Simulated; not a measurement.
# Energy of Ru along an even scaling of the cell

System: Ru (2 atoms in the cell).
Method: DFT LDA, scalar-relativistic, plane waves, PAW, PAW set soft_1, spin-polarised.

The 6 runs differ only in the geometry, by an even scaling of the cell at fixed fractional positions. The total moment is held fixed by the input. The structure derives from an entry of the Crystallography Open Database.

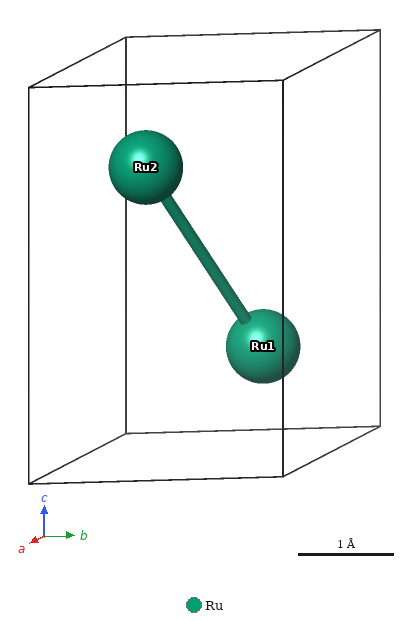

Figure 1. The structure of run 4 (ball-and-stick view of the cell of the calculation, seen slightly off an axis; atoms are numbered from 1 in the order of the input).

## Input of run 4
```yaml
crystal:
  lattice:
    - [2.7092612513, 0.0, 0.0]
    - [-1.3546306256, 2.3462890691, 0.0]
    - [0.0, 0.0, 4.2824039081]
  atoms:
    - { symbol: Ru, position: [0.3333333333, 0.6666666667, 0.25], spin: 0.75 }
    - { symbol: Ru, position: [0.6666666667, 0.3333333333, 0.75], spin: 0.75 }
basis:
  ecutwfc: 420
kpoints:
  mp_grid: { grid: [21, 21, 12] }
hamiltonian:
  xc: lda
  pseudopotentials: { kind: paw, paw: { folder: soft_1 } }
scf:
  occupations: { method: gaussian, width: 0.15 }
  lower_state_search: "off"
output:
  forces: true
  stress: true
  eigenvalues: true
  populations: true
magnetization:
  spin_polarized: true
  initial_magnetization: 1.5
  spin_locking: { lock_magnetization: hard }
```

Command:
```bash
dft run input.yaml --threads 2 --pin off --max-ram 4096MiB --backend cpu --events-out ev --progress --plain --runs-dir out
```

Run 3 differs from it as follows:
```diff
-    - [2.7092612513, 0.0, 0.0]
-    - [-1.3546306256, 2.3462890691, 0.0]
-    - [0.0, 0.0, 4.2824039081]
+    - [2.6379315181, 0.0, 0.0]
+    - [-1.318965759, 2.2845157081, 0.0]
+    - [0.0, 0.0, 4.169656299]
```

## Results, with one run withheld

```csv
run,volume per atom (Å³),"free energy per atom, from the lowest run given (meV)",pressure (GPa)
1,11.517,343.50,71.45
2,12.040,155.48,44.75
3,12.564,?,?
4,13.611,0.00,−7.20
5,14.134,41.78,−17.99
6,14.658,115.15,−26.55
```

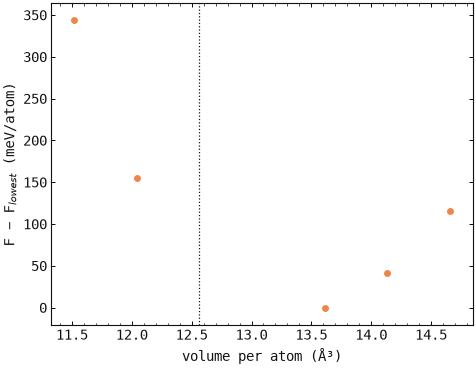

Figure 2. Free energy per atom of the runs given; the dotted line marks run 3.

Estimate the energy of run 3 from the others.

A cubic polynomial in V^(−2/3) (the Birch–Murnaghan form), fitted to the 5 runs given, misses them by at most 0.06 meV per atom. With x = V^(−2/3) − 0.17998 Å⁻², it reads F = −2.4197 + 4167.6 x + 1.0413e+06 x² + 2.102e+06 x³ (meV per atom). At run 3 it gives 45.49 meV per atom, and the run itself gives 45.37. The slope of the fit gives a pressure −dF/dV of 23.36 GPa there, and the run prints 23.39 GPa. The fit has its minimum at 13.320 Å³ per atom, where V d²F/dV² gives 348 GPa. Cell shape and fractional positions are held, so this is the stiffness under even scaling; the relaxed bulk modulus wasn't computed.

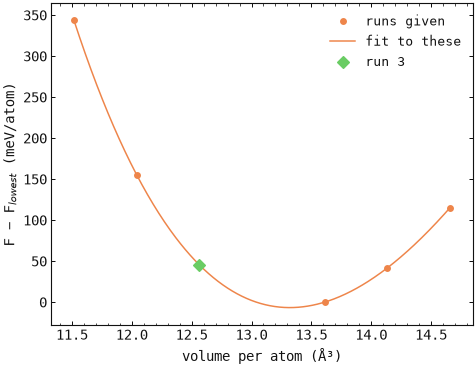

Figure 3. The fit and the withheld run.

## Output, shortened to warnings, some set-up lines, iterations and results (run 3)
```
Warning: [file] the record states the generating functional pbe (its physics header spells it `PBE`), which answers neither for hamiltonian.xc's functional nor for the lda family's — results may be inconsistent (PPs are generated against a specific XC)
Warning: output.stress: scf.convergence.dr2_threshold = 1e-7 eV (the SCF's general default) is looser than the 2e-10 eV advised for a printed stress (1e-10 eV for each atom of the cell: 2). What an SCF threshold leaves in a stress goes as its square root, and in the free energy as the threshold itself, and one threshold admits the most on a small cell: of the crystals measured, under no hybrid …
Basis set: ecut = 420 eV, 511 PW (Γ)
Symmetry: 24 space group operations
k-points: 336 of 5292
Initial density: superposition of atomic densities (chi_scale 0.1, normalization cell)
[...]
SCF iter   1: F=—  HF=-11517.329560 eV  |F-HF|=—  |Δ(HF+E_count)|=         —  Δρ=7.04e-2 (↑7.04e-2 ↓5.74e-2)  dr2=3.57e0  dr2_m=4.46e-2  M=1.500 μB ∫|m|=1.500 μB  β_m=0.30  …
SCF iter   2: F=—  HF=-11516.606575 eV  |F-HF|=—  |Δ(HF+E_count)|=   7.23e-1  Δρ=4.61e-2 (↑4.61e-2 ↓3.94e-2)  dr2=1.56e0  dr2_m=2.07e-2  M=1.500 μB ∫|m|=1.500 μB  β_m=0.58  …
SCF iter   3: F=—  HF=-11516.045358 eV  |F-HF|=—  |Δ(HF+E_count)|=   5.61e-1  Δρ=4.93e-3 (↑3.58e-3 ↓4.93e-3)  dr2=5.90e-3  dr2_m=1.42e-4  M=1.500 μB ∫|m|=1.500 μB  β_m=0.75  …
SCF iter   4: F=—  HF=-11516.050595 eV  |F-HF|=—  |Δ(HF+E_count)|=   5.24e-3  Δρ=2.86e-4 (↑2.86e-4 ↓2.43e-4)  dr2=1.48e-5  dr2_m=4.18e-6  M=1.500 μB ∫|m|=1.500 μB  β_m=0.88  …
SCF iter   5: F=—  HF=-11516.050654 eV  |F-HF|=—  |Δ(HF+E_count)|=   5.91e-5  Δρ=1.17e-4 (↑1.17e-4 ↓1.12e-4)  dr2=9.92e-6  dr2_m=1.23e-7  M=1.500 μB ∫|m|=1.500 μB  β_m=0.92  …
SCF iter   6: F=-11516.050652 eV  HF=-11516.050652 eV  |F-HF|=6.69e-8  |Δ(HF+E_count)|=   2.17e-6  Δρ=1.17e-5 (↑1.17e-5 ↓1.01e-5)  dr2=8.96e-8  dr2_m=3.13e-9  M=1.500 μB …
SCF iter   7: F=-11516.050652 eV  HF=-11516.050652 eV  |F-HF|=1.72e-9  |Δ(HF+E_count)|=   2.74e-8  Δρ=2.00e-6 (↑2.00e-6 ↓1.65e-6)  dr2=2.29e-9  dr2_m=1.23e-10  M=1.500 μB …
SCF 1 converged in 7 iterations: F = -11516.050652 eV  dr2 = 2.29e-9
SCF converged after 7 iterations
Stability checked in part: among states of this total moment the steps that led to this state did not find it unstable. No probe was made; neither looks for a lower state of another moment (fixed_total_moment; see scf.lower_state_search)
Magnetization: 1.5000 μB (16.7500 up, 15.2500 down)
Absolute magnetization: 1.5000 μB (∫|ρ↑−ρ↓|, with the PAW one-centre terms)
Spin contamination: 0.0004 ħ² per cell (⟨S²⟩ above its minimum at these occupations)
Per-site moments (μB) at R_I (Å): [(0.6644020290767213, 1.0650227021985434), (0.6644020290767211, 1.0650227021985434)]
Free energy (F): -11516.050652 eV
Harris-Foulkes:  -11516.050652 eV  (|F-HF|=1.72e-9)
Internal energy: -11516.030212 eV  (E = F + TS)
E sigma→0 (E₀):  -11516.040432 eV
Entropy (-TS):   -0.020440 eV (-10.220 meV/atom)
Fermi energy:    25.360853 (↑ 26.076276, ↓ 24.645429) eV
--- Per-component energies (eV) ---
  E_band       = -52.621057
  E_kinetic    = 929.145594
  E_local      = -2391.419695  (includes V_loc(G=0)·N_el)
  E_nonlocal   = 838.041656
  E_hartree    = 792.212845
  E_xc         = -341.260190
  E_vxc        = -433.214305  (∫ρ·V_xc dr)
  E_paw        = -6764.906117  (= ΣΔE_a)
  E_vpaw       = -579.603701  (= ΣTr[D̂ρ^β])
  E_aug_tail   = 0.001127  (compensation charges beyond the density's cutoff)
  E_ewald      = -4578.988801
  E_core_change = 1.143369  (= ΣΔE_core)
  E_smearing   = -0.020440  (= −TS)
  E_closure    = -0.000000  (closes the sum)
  Σ components = -11516.050652   (vs F -11516.050652, Δ=0.00e0)
--- Forces (eV/Å), atoms counted from 1 ---
  atom   1  Ru    -0.00000000     0.00000000     0.00000000
  atom   2  Ru    -0.00000000    -0.00000000     0.00000000
  max |Σ_I F_I| component: 9.25e-18 eV/Å
--- Stress (GPa, compression-positive) ---
       21.968776       0.000000       0.000000
        0.000000      21.968776       0.000000
        0.000000       0.000000      26.245177
  P = ⅓ Tr σ = 23.3942 GPa (233.942 kbar)
--- Löwdin populations: 2 sites ---
  site symbol       q [e]    m [muB]
     0     Ru     15.8935     0.7343
     1     Ru     15.8935     0.7343
  spilling = 0.006656 (of n_electrons = 32.000000)
```

Warnings of the run: the PAW datasets were made with another functional; the SCF threshold is looser than advised for the printed stress.

Time and hardware: 6 timed runs behind this (LDA single point; inputs of 2 atoms) took 20 to 27 s of wall time each (median 23 s), on 2 threads of Arm Neoverse N1. The hosts were shared, so the times are rough. The program was a development build.
